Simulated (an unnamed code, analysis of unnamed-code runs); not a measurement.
# V_Al (0) in a 54-atom cell of AlAs (F-43m)

Wanted: the geometry of V_Al at charge 0 in AlAs (F-43m), and the states that it brings. We take a cell of 54 host atoms with 1 Al taken out.

Program: the unnamed code. Level of theory: plane-wave PAW DFT, PBE; relaxation and single points of a defect supercell. Results are calculated unless marked as measured.

## 1. Starting point

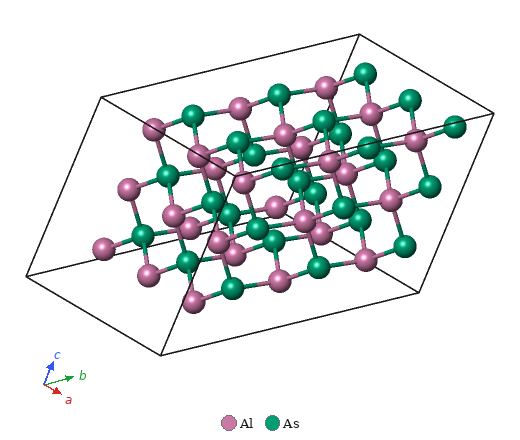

Start, viewed slightly off an axis; aluminium pink, arsenic teal.

The cell holds 53 atoms: 26 Al and 27 As. Cell: a = 12.150 Å, b = 12.150 Å, c = 12.150 Å, α = 60.0°, β = 60.0°, γ = 60.0°. It derives from AlAs (space group F-43m). Nearest the centre at fractional (0.333, 0.667, 0.667): As30 at 2.48 Å, As34 at 2.48 Å, As18 at 2.48 Å, As35 at 2.48 Å, Al50 at 4.05 Å, Al46 at 4.05 Å, Al23 at 4.05 Å, Al31 at 4.05 Å.

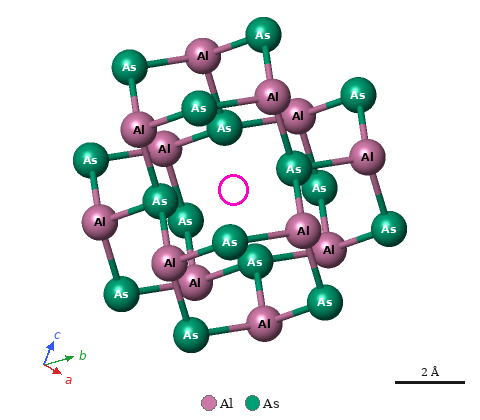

The atoms within 5 Å of the centre. A ring marks the centre wherever it is empty.

Coordinates:

```xyz
53
Lattice="0.0000 8.5915 8.5915 8.5915 0.0000 8.5915 8.5915 8.5915 0.0000" Properties=species:S:1:pos:R:3 pbc="T T T"
Al    0.0000    0.0000    0.0000
As    1.4319    1.4319    1.4319
Al    2.8638    2.8638    0.0000
As    4.2957    4.2957    1.4319
Al    5.7276    5.7276    0.0000
As    7.1596    7.1596    1.4319
Al    2.8638    0.0000    2.8638
As    4.2957    1.4319    4.2957
Al    5.7276    2.8638    2.8638
As    7.1596    4.2957    4.2957
Al    8.5915    5.7276    2.8638
As   10.0234    7.1596    4.2957
Al    5.7276    0.0000    5.7276
As    7.1596    1.4319    7.1596
Al    8.5915    2.8638    5.7276
As   10.0234    4.2957    7.1596
Al   11.4553    5.7276    5.7276
As   12.8872    7.1596    7.1596
Al    0.0000    2.8638    2.8638
As    1.4319    4.2957    4.2957
Al    2.8638    5.7276    2.8638
As    4.2957    7.1596    4.2957
Al    5.7276    8.5915    2.8638
As    7.1596   10.0234    4.2957
Al    2.8638    2.8638    5.7276
As    4.2957    4.2957    7.1596
Al    5.7276    5.7276    5.7276
As    7.1596    7.1596    7.1596
Al    8.5915    8.5915    5.7276
As   10.0234   10.0234    7.1596
Al    5.7276    2.8638    8.5915
As    7.1596    4.2957   10.0234
Al    8.5915    5.7276    8.5915
As   10.0234    7.1596   10.0234
As   12.8872   10.0234   10.0234
Al    0.0000    5.7276    5.7276
As    1.4319    7.1596    7.1596
Al    2.8638    8.5915    5.7276
As    4.2957   10.0234    7.1596
Al    5.7276   11.4553    5.7276
As    7.1596   12.8872    7.1596
Al    2.8638    5.7276    8.5915
As    4.2957    7.1596   10.0234
Al    5.7276    8.5915    8.5915
As    7.1596   10.0234   10.0234
Al    8.5915   11.4553    8.5915
As   10.0234   12.8872   10.0234
Al    5.7276    5.7276   11.4553
As    7.1596    7.1596   12.8872
Al    8.5915    8.5915   11.4553
As   10.0234   10.0234   12.8872
Al   11.4553   11.4553   11.4553
As   12.8872   12.8872   12.8872
```

The host's dielectric constants go in as inputs: 9.51 for the electrons alone, 11.54 with the ions, computed on the host (DFPT, PBEsol, on the r2SCAN cell), and a cell off the functional's own equilibrium shifts the ionic part.

The cell's shortest repeat is 12.2 Å.

The run is spin-polarised, with the moment locked to 1 μB.

## 2. Geometry, PBE

Random displacements of about 0.05 Å break the site symmetry at the start, so that the relaxation can reach a distorted minimum if there is one. Forces are taken at the zone centre alone. The electron count is odd, so at least one spin is unpaired; this run locks the moment at 1 μB.

Input file q0_M1.relax_smeared/input.yaml:

```yaml
crystal:
  lattice:
    - [0.0, 2.86382453, 2.86382453]
    - [2.86382453, 0.0, 2.86382453]
    - [2.86382453, 2.86382453, 0.0]
  atoms:
    - { symbol: Al, position: [0.0, 0.0, 0.0] }
    - { symbol: As, position: [0.25, 0.25, 0.25] }
  supercell: [3, 3, 3]
  defects: [{ vacancy: 34 }]
basis:
  ecutwfc: 420
  xc_grid: 2
hamiltonian:
  xc: pbe
  pseudopotentials: { kind: paw, paw: { folder: soft_1 } }
kpoints:
  mp_grid: { grid: [1, 1, 1] }
magnetization:
  spin_polarized: true
  initial_magnetization: 1
  spin_locking: { lock_magnetization: hard }
scf:
  occupations: { method: fermi_dirac, width: 0.01 }
  max_iter: 100
output:
  forces: true
  charged_corrections: { epsilon: 9.51, static_epsilon: 11.54 }
relax:
  f_tol: 0.01
  max_steps: 80
  random_displacement: { amplitude: 0.05, seed: 8930 }
checkpoint:
  write: "../q0_M1.relax_smeared.run"
  compress: false
  write_wavefunctions: true
  write_every: 100000
```

On the command line:

```bash
$ dft run input.yaml --threads 4 --pin off --max-ram 7536MiB --backend cpu --events-out ev --progress --plain --runs-dir out
```

Numbers of over 12 decimals in the logs are rounded to 6 here.

The program printed:

```text
[... repeated set-up lines and file paths are left out, and long positions are rounded to six places ...]
Engine: dft, aarch64-unknown-linux-gnu
Pseudopotentials: kind: paw
Pseudopotential: Al, paw, valence charge 3, recommended cutoff 420 eV (normal), soft_1/Al.paw
Pseudopotential: As, paw, valence charge 15, recommended cutoff 420 eV (normal), soft_1/As.paw
Functional definition: PBE
  parameter kappa = 0.804
  parameter beta = 0.066725
  exchange = pbe_x(kappa = kappa, mu = beta*pi^2/3)
  correlation = pbe_c(beta = beta)
Crystal: 53 atoms, lattice volume = 1268.332 Å³
Basis set: ecut = 420 eV, 24933 PW (Γ), exchange–correlation on 180×180×180 points (8 copies of the dense FFT grid, shifted against one another)
Bands: 295, of which v1, the nominal top of the filled ones, is band 242 counted from 1 (241 counted from 0)
Symmetry: 1 space group operations
k-points: 1
Non-local potential: Al, projectors of the file, l = 0: 2, l = 1: 2, l = 2: 1
Non-local potential: As, projectors of the file, l = 0: 2, l = 1: 2, l = 2: 3, l = 3: 1
PAW form: soft (Blöchl's): semilocal exchange-correlation on the pseudo side does not see the compensation charge
PAW one-centre angular grid: Al, 110 points (default); XC on 64 Gauss nodes
PAW one-centre angular grid: As, 590 points (default); XC on 64 Gauss nodes
Initial density: superposition of atomic densities (chi_scale 0.1, normalization cell)
Starting moments: Σ|m| = 1 μB on 53 of 53 sites
Initial wavefunctions: pseudopotential atomic-orbital guess
Functional: x = pbe(κ = 0.804, μ = 0.219515), c = pbe(β = 0.066725)
SCF iter   1: F=—  HF=-145108.734094 eV  |F-HF|=—  |Δ(HF+E_count)|=         —  Δρ=2.02e-2 (↑2.02e-2 ↓1.99e-2)  dr2=2.90e1  dr2_m=4.58e-2  M=1.000 μB ∫|m|=1.014 μB  β_m=0.30  ethr=3.10e-3  ⟨swp⟩=5.0  Hψ=2064  notcnv=0  defer=76
preconditioner: auto → Resta (q_TF=auto, 2.323 Å⁻¹)  ε∞=4.5  [insulator: Δε(μ)=0.030 eV  Ē_g=8.121 eV  σ=0.010 eV  W_gap=0.63  n_scr=282 (ndim 8)  ℏωp=15.2 eV  f_vac=0.000  D(μ)=43.59/eV (n_scr^D=330)  ε∞_Penn≈4.5]
spin=Collinear: Resta preconditioning applied to the charge; magnetization (m = ρ↑ − ρ↓) channel mixes plain (no charge-response kernel on spin).
SCF iter   2: F=—  HF=-145105.624466 eV  |F-HF|=—  |Δ(HF+E_count)|=    3.11e0  Δρ=1.54e-2 (↑1.54e-2 ↓1.52e-2)  dr2=1.75e1  dr2_m=3.51e-2  M=1.000 μB ∫|m|=1.040 μB  β_m=0.59  ethr=3.10e-3  ⟨swp⟩=2.0  Hψ=692  notcnv=0  defer=90
SCF iter   3: F=—  HF=-145103.668301 eV  |F-HF|=—  |Δ(HF+E_count)|=    1.96e0  Δρ=9.11e-3 (↑9.11e-3 ↓9.09e-3)  dr2=9.42e0  dr2_m=7.61e-3  M=1.000 μB ∫|m|=1.100 μB  β_m=0.67  ethr=3.10e-3  ⟨swp⟩=3.0  Hψ=692  notcnv=0  defer=90
SCF iter   4: F=—  HF=-145102.744133 eV  |F-HF|=—  |Δ(HF+E_count)|=   9.24e-1  Δρ=4.55e-3 (↑4.55e-3 ↓4.24e-3)  dr2=3.47e0  dr2_m=1.09e-3  M=1.000 μB ∫|m|=1.313 μB  β_m=0.68  ethr=1.95e-3  ⟨swp⟩=2.5  Hψ=698  notcnv=0  defer=90
SCF iter   5: F=—  HF=-145102.457732 eV  |F-HF|=—  |Δ(HF+E_count)|=   2.86e-1  Δρ=3.37e-3 (↑3.37e-3 ↓3.17e-3)  dr2=2.04e0  dr2_m=1.66e-3  M=1.000 μB ∫|m|=1.501 μB  β_m=0.82  ethr=7.19e-4  ⟨swp⟩=2.0  Hψ=523  notcnv=0  defer=90
SCF iter   6: F=—  HF=-145102.380010 eV  |F-HF|=—  |Δ(HF+E_count)|=   7.77e-2  Δρ=2.26e-3 (↑2.26e-3 ↓2.09e-3)  dr2=8.17e-1  dr2_m=6.37e-3  M=1.000 μB ∫|m|=1.991 μB  β_m=0.70  ethr=4.22e-4  ⟨swp⟩=3.0  Hψ=683  notcnv=0  defer=90
SCF iter   7: F=—  HF=-145102.361606 eV  |F-HF|=—  |Δ(HF+E_count)|=   1.84e-2  Δρ=1.24e-3 (↑1.21e-3 ↓1.24e-3)  dr2=1.84e-1  dr2_m=5.85e-3  M=1.000 μB ∫|m|=2.186 μB  β_m=0.85  ethr=1.69e-4  ⟨swp⟩=2.0  Hψ=596  notcnv=0  defer=90
SCF iter   8: F=—  HF=-145102.373424 eV  |F-HF|=—  |Δ(HF+E_count)|=   1.18e-2  Δρ=3.21e-4 (↑2.50e-4 ↓3.21e-4)  dr2=8.63e-3  dr2_m=4.12e-4  M=1.000 μB ∫|m|=2.334 μB  β_m=0.86  ethr=3.82e-5  ⟨swp⟩=2.0  Hψ=990  notcnv=0  defer=90
SCF iter   9: F=—  HF=-145102.374695 eV  |F-HF|=—  |Δ(HF+E_count)|=   1.27e-3  Δρ=3.42e-4 (↑3.42e-4 ↓1.32e-4)  dr2=9.67e-3  dr2_m=2.05e-4  M=1.000 μB ∫|m|=2.364 μB  β_m=0.86  ethr=1.79e-6  ⟨swp⟩=2.5  Hψ=1069  notcnv=0  defer=90
SCF iter  10: F=—  HF=-145102.374276 eV  |F-HF|=—  |Δ(HF+E_count)|=   4.19e-4  Δρ=2.13e-4 (↑2.13e-4 ↓7.19e-5)  dr2=1.23e-3  dr2_m=2.25e-4  M=1.000 μB ∫|m|=2.363 μB  β_m=0.93  ethr=1.79e-6  ⟨swp⟩=2.0  Hψ=962  notcnv=0  defer=90
SCF iter  11: F=—  HF=-145102.376304 eV  |F-HF|=—  |Δ(HF+E_count)|=   2.03e-3  Δρ=2.54e-4 (↑2.54e-4 ↓1.85e-4)  dr2=3.69e-4  dr2_m=5.52e-4  M=1.000 μB ∫|m|=2.374 μB  β_m=0.92  ethr=2.54e-7  ⟨swp⟩=3.0  Hψ=1013  notcnv=0  defer=90
SCF iter  12: F=-145102.388358 eV  HF=-145102.385763 eV  |F-HF|=2.60e-3  |Δ(HF+E_count)|=   9.46e-3  Δρ=4.39e-4 (↑3.60e-4 ↓4.39e-4)  dr2=1.10e-3  dr2_m=1.80e-3  M=1.000 μB ∫|m|=2.425 μB  β_m=0.65  ethr=7.64e-8  ⟨swp⟩=4.0  Hψ=1191  notcnv=0  defer=90  recentre
SCF iter  13: F=-145102.389206 eV  HF=-145102.386198 eV  |F-HF|=3.01e-3  |Δ(HF+E_count)|=   4.35e-4  Δρ=4.23e-4 (↑4.23e-4 ↓3.60e-4)  dr2=5.04e-4  dr2_m=1.76e-3  M=1.000 μB ∫|m|=2.419 μB  β_m=0.45  ethr=7.64e-8  ⟨swp⟩=2.5  Hψ=984  notcnv=0  defer=90
SCF iter  14: F=-145102.401507 eV  HF=-145102.398921 eV  |F-HF|=2.59e-3  |Δ(HF+E_count)|=   1.27e-2  Δρ=4.27e-4 (↑3.84e-4 ↓4.27e-4)  dr2=1.39e-3  dr2_m=1.84e-3  M=1.000 μB ∫|m|=2.517 μB  β_m=0.58  ethr=7.64e-8  ⟨swp⟩=4.0  Hψ=1189  notcnv=0  defer=90
SCF iter  15: F=-145102.412325 eV  HF=-145102.411341 eV  |F-HF|=9.83e-4  |Δ(HF+E_count)|=   1.24e-2  Δρ=2.14e-4 (↑2.14e-4 ↓2.10e-4)  dr2=2.67e-4  dr2_m=4.94e-4  M=1.000 μB ∫|m|=2.569 μB  β_m=1.00  ethr=7.64e-8  ⟨swp⟩=4.5  Hψ=1397  notcnv=0  defer=90
SCF iter  16: F=-145102.412590 eV  HF=-145102.411911 eV  |F-HF|=6.79e-4  |Δ(HF+E_count)|=   5.70e-4  Δρ=2.10e-4 (↑2.10e-4 ↓1.92e-4)  dr2=2.62e-4  dr2_m=4.53e-4  M=1.000 μB ∫|m|=2.570 μB  β_m=0.14  ethr=5.52e-8  ⟨swp⟩=3.0  Hψ=1026  notcnv=0  defer=90
SCF iter  17: F=-145102.412778 eV  HF=-145102.412800 eV  |F-HF|=2.23e-5  |Δ(HF+E_count)|=   8.89e-4  Δρ=1.58e-4 (↑1.58e-4 ↓8.10e-5)  dr2=5.24e-4  dr2_m=1.44e-4  M=1.000 μB ∫|m|=2.611 μB  β_m=0.14  ethr=5.42e-8  ⟨swp⟩=4.0  Hψ=1285  notcnv=0  defer=90
SCF iter  18: F=-145102.408444 eV  HF=-145102.407049 eV  |F-HF|=1.40e-3  |Δ(HF+E_count)|=   5.75e-3  Δρ=4.95e-4 (↑4.95e-4 ↓3.29e-4)  dr2=2.56e-3  dr2_m=1.91e-3  M=1.000 μB ∫|m|=2.655 μB  β_m=0.60  ethr=5.42e-8  ⟨swp⟩=4.0  Hψ=1184  notcnv=0  defer=90  recentre
SCF iter  19: F=-145102.413539 eV  HF=-145102.413551 eV  |F-HF|=1.18e-5  |Δ(HF+E_count)|=   6.50e-3  Δρ=3.75e-5 (↑3.75e-5 ↓2.80e-5)  dr2=6.82e-5  dr2_m=7.12e-6  M=1.000 μB ∫|m|=2.605 μB  β_m=0.59  ethr=5.42e-8  ⟨swp⟩=4.0  Hψ=1289  notcnv=0  defer=90
[...]
relax step   1: F+E_penalty+E_count = -145102.41361036 eV  Δ(F+E_penalty+E_count) = +0.000e0 eV  max|allowed force component| = 8.179e-1 eV/Å  Δτ_max = 0.0000 Å  (23 SCF iters, dr2 threshold 2.50e-6 eV, accepted)
[... the SCF cycles and remarks between the steps are left out from here to the last step ...]
relax step   2: F+E_penalty+E_count = -145103.04742482 eV  Δ(F+E_penalty+E_count) = -6.338e-1 eV  max|allowed force component| = 2.560e-1 eV/Å  Δτ_max = 0.1947 Å  (7 SCF iters, dr2 threshold 4.18e-5 eV, accepted)
relax step   3: F+E_penalty+E_count = -145103.08950016 eV  Δ(F+E_penalty+E_count) = -4.208e-2 eV  max|allowed force component| = 9.424e-2 eV/Å  Δτ_max = 0.2000 Å  (8 SCF iters, dr2 threshold 4.10e-6 eV, accepted)
relax step   4: F+E_penalty+E_count = -145103.09777283 eV  Δ(F+E_penalty+E_count) = -8.273e-3 eV  max|allowed force component| = 5.424e-2 eV/Å  Δτ_max = 0.1895 Å  (8 SCF iters, dr2 threshold 8.70e-7 eV, accepted)
relax step   5: F+E_penalty+E_count = -145103.08552451 eV  Δ(F+E_penalty+E_count) = +1.225e-2 eV  max|allowed force component| = 7.458e-2 eV/Å  Δτ_max = 0.2000 Å  (9 SCF iters, dr2 threshold 3.99e-7 eV, rejected (line search))
SCF iter   1: F=—  HF=-145103.094800 eV  |F-HF|=—  |Δ(HF+E_count)|=         —  Δρ=9.02e-4 (↑9.02e-4 ↓7.46e-4)  dr2=2.83e-2  dr2_m=4.02e-3  M=1.000 μB ∫|m|=2.719 μB  β_m=0.30  ethr=5.74e-5  ⟨swp⟩=7.0  Hψ=1928  notcnv=0  defer=12
SCF iter   2: F=—  HF=-145103.096785 eV  |F-HF|=—  |Δ(HF+E_count)|=   1.98e-3  Δρ=6.48e-4 (↑6.48e-4 ↓5.49e-4)  dr2=1.39e-2  dr2_m=2.19e-3  M=1.000 μB ∫|m|=2.718 μB  β_m=0.65  ethr=5.86e-6  ⟨swp⟩=2.5  Hψ=848  notcnv=0  defer=71
SCF iter   3: F=—  HF=-145103.101184 eV  |F-HF|=—  |Δ(HF+E_count)|=   4.40e-3  Δρ=8.86e-5 (↑8.42e-5 ↓8.86e-5)  dr2=2.86e-4  dr2_m=3.40e-5  M=1.000 μB ∫|m|=2.718 μB  β_m=0.78  ethr=2.89e-6  ⟨swp⟩=3.0  Hψ=1003  notcnv=0  defer=71
SCF iter   4: F=—  HF=-145103.101369 eV  |F-HF|=—  |Δ(HF+E_count)|=   1.85e-4  Δρ=2.83e-5 (↑2.52e-5 ↓2.83e-5)  dr2=6.82e-5  dr2_m=2.06e-6  M=1.000 μB ∫|m|=2.718 μB  β_m=0.71  ethr=5.92e-8  ⟨swp⟩=2.5  Hψ=985  notcnv=0  defer=71
SCF iter   5: F=—  HF=-145103.101674 eV  |F-HF|=—  |Δ(HF+E_count)|=   3.05e-4  Δρ=1.18e-5 (↑1.08e-5 ↓1.18e-5)  dr2=9.37e-6  dr2_m=3.93e-7  M=1.000 μB ∫|m|=2.717 μB  β_m=0.82  ethr=1.41e-8  ⟨swp⟩=2.5  Hψ=984  notcnv=0  defer=71
SCF iter   6: F=—  HF=-145103.101678 eV  |F-HF|=—  |Δ(HF+E_count)|=   4.18e-6  Δρ=4.91e-6 (↑4.55e-6 ↓4.91e-6)  dr2=2.05e-6  dr2_m=2.95e-8  M=1.000 μB ∫|m|=2.717 μB  β_m=0.84  ethr=1.94e-9  ⟨swp⟩=2.0  Hψ=983  notcnv=0  defer=71
SCF iter   7: F=—  HF=-145103.101679 eV  |F-HF|=—  |Δ(HF+E_count)|=   9.01e-7  Δρ=2.11e-6 (↑1.73e-6 ↓2.11e-6)  dr2=4.51e-7  dr2_m=6.39e-9  M=1.000 μB ∫|m|=2.717 μB  β_m=0.77  ethr=4.25e-10  ⟨swp⟩=2.0  Hψ=983  notcnv=0  defer=71
iter 8 did not close the SCF: its close was put off for a magnetic moment that had not settled (scf_convergence_deferred on its scf_iter line)
SCF iter   8: F=-145103.101679 eV  HF=-145103.101679 eV  |F-HF|=4.38e-8  |Δ(HF+E_count)|=   6.66e-8  Δρ=7.40e-7 (↑7.40e-7 ↓7.40e-7)  dr2=3.36e-8  dr2_m=1.73e-9  M=1.000 μB ∫|m|=2.717 μB  β_m=0.86  ethr=2.07e-11  ⟨swp⟩=4.0  Hψ=2047  notcnv=0
SCF iter   9: F=-145103.101679 eV  HF=-145103.101679 eV  |F-HF|=5.24e-9  |Δ(HF+E_count)|=   5.13e-8  Δρ=3.27e-7 (↑2.76e-7 ↓3.27e-7)  dr2=4.88e-9  dr2_m=3.22e-10  M=1.000 μB ∫|m|=2.717 μB  ethr=6.95e-12  ⟨swp⟩=1.5  Hψ=1582  notcnv=0
SCF 6 converged in 9 iterations: F = -145103.101679 eV  dr2 = 4.88e-9
relax step   6: F+E_penalty+E_count = -145103.10167924 eV  Δ(F+E_penalty+E_count) = -3.906e-3 eV  max|allowed force component| = 7.687e-3 eV/Å  Δτ_max = 0.0747 Å  (9 SCF iters, accepted)
NSCF: frozen V_eff on 1 k-points
the band table was solved once a step of the walk had ended and its energy, with any forces and stress, was formed, with the checks that follow a solve (2215 applications of the Hamiltonian). They found nothing against the state; [...]
SCF converged after 9 iterations
Stability checked in part: among states of this total moment the steps that led to this state did not find it unstable. No probe was made; neither looks for a lower state of another moment (fixed_total_moment; see scf.lower_state_search)
Magnetization: 1.0000 μB (242.0000 up, 241.0000 down)
Absolute magnetization: 2.7215 μB (∫|ρ↑−ρ↓|, with the PAW one-centre terms)
Spin contamination: 1.0075 ħ² per cell (⟨S²⟩ above its minimum at these occupations)
Per-site moments (μB) at R_I (Å): [(0.000161938, 1.022755), (0.00083616, 1.021395), (-0.000100207, 1.022985), [... 50 left out ...]
Free energy (F): -145103.101679 eV
Harris-Foulkes:  -145103.101679 eV  (|F-HF|=5.24e-9)
Internal energy: -145103.101679 eV  (E = F + TS)
E sigma→0 (E₀):  -145103.101679 eV
Fermi energy:    6.145180 (↑ 6.122030, ↓ 6.146091) eV
--- Per-component energies (eV) ---
  E_band       = -7490.516161
  E_kinetic    = 3246.382704
  E_local      = -65344.459765  (includes V_loc(G=0)·N_el)
  E_nonlocal   = -10362.374096
  E_hartree    = 35424.621659
  E_xc         = -2879.035332
  E_vxc        = -2747.356138  (∫ρ·V_xc dr)
  E_paw        = -66573.080130  (= ΣΔE_a)
  E_vpaw       = -3131.950910  (= ΣTr[D̂ρ^β])
  E_aug_tail   = -0.000167  (compensation charges beyond the density's cutoff)
  E_ewald      = -38615.156552
  E_smearing   = -0.000000  (= −TS)
  E_closure    = -0.000000  (closes the sum)
  Σ components = -145103.101679   (vs F -145103.101679, Δ=0.00e0)
--- Forces (eV/Å), atoms counted from 1 ---
  atom   1  Al    -0.00186693     0.00194357    -0.00190542
  atom   2  As    -0.00340522    -0.00002426     0.00434717
  [... 2 atoms left out ...]
  atom   5  Al     0.00236225    -0.00179577     0.00388405
  [... 12 atoms left out ...]
  atom  18  As    -0.00260560    -0.00373328     0.00186249
  [... 4 atoms left out ...]
  atom  23  Al     0.00159867    -0.00462504     0.00056708
  [... 1 atom left out ...]
  atom  25  Al     0.00601164     0.00186822    -0.00108979
  [... 4 atoms left out ...]
  atom  30  As    -0.00188928    -0.00277559     0.00211527
  atom  31  Al     0.00047755     0.00138108    -0.00467608
  [... 2 atoms left out ...]
  atom  34  As     0.00152757     0.00122184    -0.00253590
  atom  35  As    -0.00245739    -0.00255686     0.00368649
  [... 10 atoms left out ...]
  atom  46  Al    -0.00063568     0.00290578     0.00379613
  [... 5 atoms left out ...]
  atom  52  Al    -0.00357068     0.00240287    -0.00021257
  [... 1 atom left out ...]
  max |Σ_I F_I| component: 1.26e-5 eV/Å
--- Band table (eV) ---
  k-point 0 ↑: bands = ["-28.7467", "-28.7343", "-28.7343", "-28.7227", [... 287 left out ...] "10.6898", "11.1497", "11.1499", "11.1558"]
  k-point 0 ↓: bands = ["-28.8495", "-28.8139", "-28.8139", "-28.7141", [... 287 left out ...] "10.7130", "11.1778", "11.1779", "11.1941"]
--- Relaxed structure (6 steps of the walk, 5 accepted, 0 SCFs on fresh bases) ---
  F+E_penalty+E_count = -145103.10167924 eV   max|allowed force component| = 7.687e-3 eV/Å
  atoms:
    - { symbol: Al, position: [0.000138, -0.000553, 0.000261] }
    - { symbol: As, position: [0.082730, 0.083282, 0.084029] }
    [... 2 atoms left out ...]
    - { symbol: Al, position: [0.000756, -0.000436, 0.667042] }
    [... 12 atoms left out ...]
    - { symbol: As, position: [0.073562, 0.753203, 0.753376] }
    [... 4 atoms left out ...]
    - { symbol: Al, position: [0.332634, -0.000390, 0.667049] }
    [... 1 atom left out ...]
    - { symbol: Al, position: [0.333080, 0.334186, -0.000378] }
    [... 4 atoms left out ...]
    - { symbol: As, position: [0.419971, 0.406631, 0.753439] }
    - { symbol: Al, position: [0.333064, 0.666428, -0.000345] }
    [... 2 atoms left out ...]
    - { symbol: As, position: [0.424462, 0.757773, 0.393352] }
    - { symbol: As, position: [0.419929, 0.753253, 0.753461] }
    [... 10 atoms left out ...]
    - { symbol: Al, position: [0.666313, 0.334047, 0.667016] }
    [... 5 atoms left out ...]
    - { symbol: Al, position: [0.666294, 0.665979, 0.667018] }
    [... 1 atom left out ...]
```

Run time: 2.4 min. Hardware: 4 threads of Arm Neoverse V2, shared host; peak memory 2.5 GiB; 9.4 min of CPU time.

(Continued in part 2 of 2.)

[Logs are printed without paths, hosts, clocks, repeated set-up lines and the standing remarks that a program may print on its own settings, such as how far it seeks lower states.]

[Hosts, paths, dates, database ids (printed as entryN), source tags and the programs' standing remarks are cut or masked in the printed files.]

[A defect's name tells the site on which it was built; relaxed atoms can leave that site.]

[For some hosts the program warned that the k-mesh of the response run may be too coarse for force constants and the static dielectric constant; such warnings are not shown here.]
